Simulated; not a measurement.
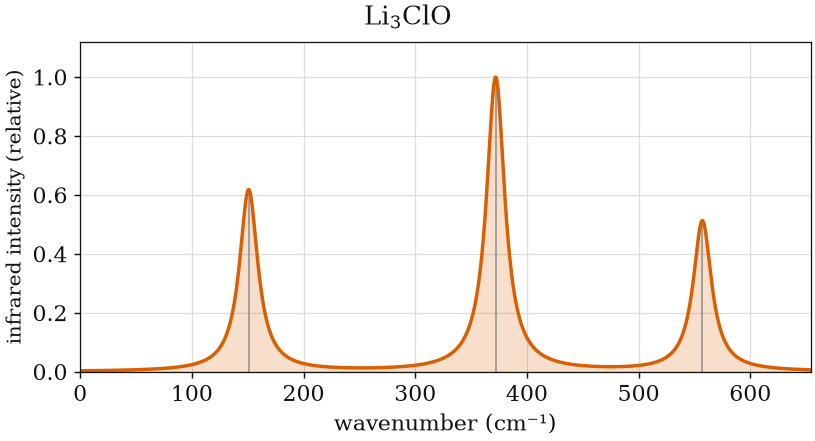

The figure shows the infrared spectrum of the zone-centre phonons for Li₃ClO, space group Pm-3m (No. 221). Lines are broadened by Lorentzians of 20 cm⁻¹ full width; the spectrum is scaled to its strongest line. These are zero-field (TO) frequencies; inactive modes don't show.

Starting cell:
```cif
data_structure
_symmetry_space_group_name_H-M 'P 1'
_symmetry_Int_Tables_number 1
_cell_length_a 3.8402
_cell_length_b 3.8402
_cell_length_c 3.8402
_cell_angle_alpha 90.000
_cell_angle_beta 90.000
_cell_angle_gamma 90.000
_cell_volume 56.63
loop_
_atom_site_label
_atom_site_type_symbol
_atom_site_fract_x
_atom_site_fract_y
_atom_site_fract_z
_atom_site_occupancy
Li1 Li 0.00000 0.50000 0.50000 1
Li2 Li 0.50000 0.00000 0.50000 1
Li3 Li 0.50000 0.50000 0.00000 1
Cl1 Cl 0.00000 0.00000 0.00000 1
O1 O 0.50000 0.50000 0.50000 1
```

How it was computed, with an electronic-structure code: perturbation theory at the zone centre of a relaxed insulator, optical modes (intensities summed over a level), dielectric tensors and Born charges, a negative frequency is imaginary, spin-unpolarised plane waves. Level: PBEsol.

periodic directions 3; potentials PAW; wave cutoff 420 eV; k mesh 6×6×6.

Which are the strongest infrared lines?

The strongest infrared line is at 372.0 cm⁻¹, followed by 150.9 (62 % of it) and 557.1 (51 % of it).

Timing: the PBEsol phonon run behind this needed 15 s (wall time) on 4 threads of Intel Xeon Platinum 8375C (Ice Lake), with a peak memory of 0.66 GiB. Command: `dft run input.yaml --threads 4 --pin off --max-ram 5529MiB --backend cpu --events-out ev --progress --plain --runs-dir out`. The host was shared, and the program was a development build.
